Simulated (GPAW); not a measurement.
## AlAs (F-43m): refractive index against wavelength

The refractive index of AlAs (F-43m) below the direct gap (2.06 eV on the mesh) is read from one computed spectrum, n = √(Re ε).

Cell: a, b, c = 4.003, 4.003, 4.003 Å (primitive vectors), 2 atoms.

Method: GPAW 26.7.0, PBE, RPA, k-mesh 11×11×11, local fields up to 50 eV, Lorentzian half width 0.15 eV.

Launch of the response step: `OMP_NUM_THREADS=1 python df.py`. The run took 33 s, its band step included, on 1 thread of Intel(R) Xeon(R) Platinum 8375C CPU @ 2.90GHz (Ice Lake), on a shared host.

| wavelength (nm) | photon energy E (eV) | n |
| --- | --- | --- |
| 3000 | 0.413 | 2.9812 |
| 2000 | 0.620 | 2.9973 |
| 1550 | 0.800 | 3.0173 |
| 1310 | 0.946 | 3.0381 |
| 1064 | 1.165 | ? |
| 850 | 1.459 | 3.1507 |

In the single-oscillator model n² − 1 = E₀E_d/(E₀² − E²), so 1/(n² − 1) = E₀/E_d − E²/(E₀E_d) is linear in E².

Working, on the rows shown:

| x = E² (eV²) | y = 1/(n² − 1) |
| --- | --- |
| 0.170801 | 0.126782 |
| 0.384302 | 0.125254 |
| 0.639837 | 0.123394 |
| 0.895757 | 0.121506 |
| 2.12762 | 0.112021 |

Means: x̄ = 0.84366, ȳ = 0.12179. Σ(x − x̄)(y − ȳ) = -0.01783, Σ(x − x̄)² = 2.357. Slope = -0.01783 / 2.357 = -0.007568; intercept = ȳ − slope · x̄ = 0.12818. Turned back into n, the line misses the rows shown by at most 0.0012.

Task: What does the fit predict for the withheld row, and how well does it do?

Result: At x = 1.3578 the line gives y = 0.1179, that is 3.0792. The run gave 3.0776, so the interpolation is off by 0.0016, 1.0 % of the range in the table.

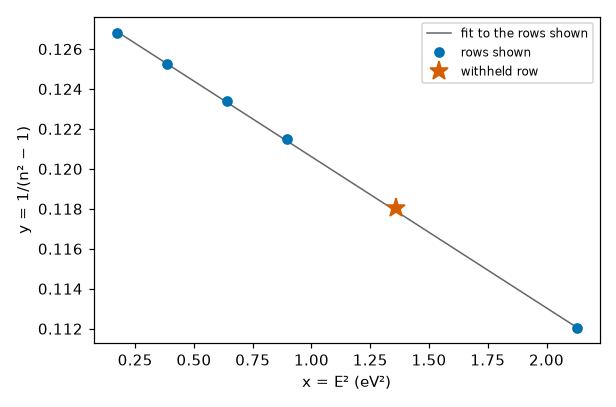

Refitted with all rows, the slope is -0.007545 and the intercept 0.12818. These give E₀ = √(intercept/−slope) = 4.12 eV and E_d = E₀/intercept = 32.2 eV; E₀ is 2.0 times the direct gap. The electronic limit at long wavelengths, without lattice vibrations, is n = √(1 + 1/intercept) = 2.967. Excitons are left out; PBE gaps are as a rule too small. The values come from a sum over the points of one k-mesh and carry its error, which grows as the direct gap shrinks. Spin-orbit coupling is left out.
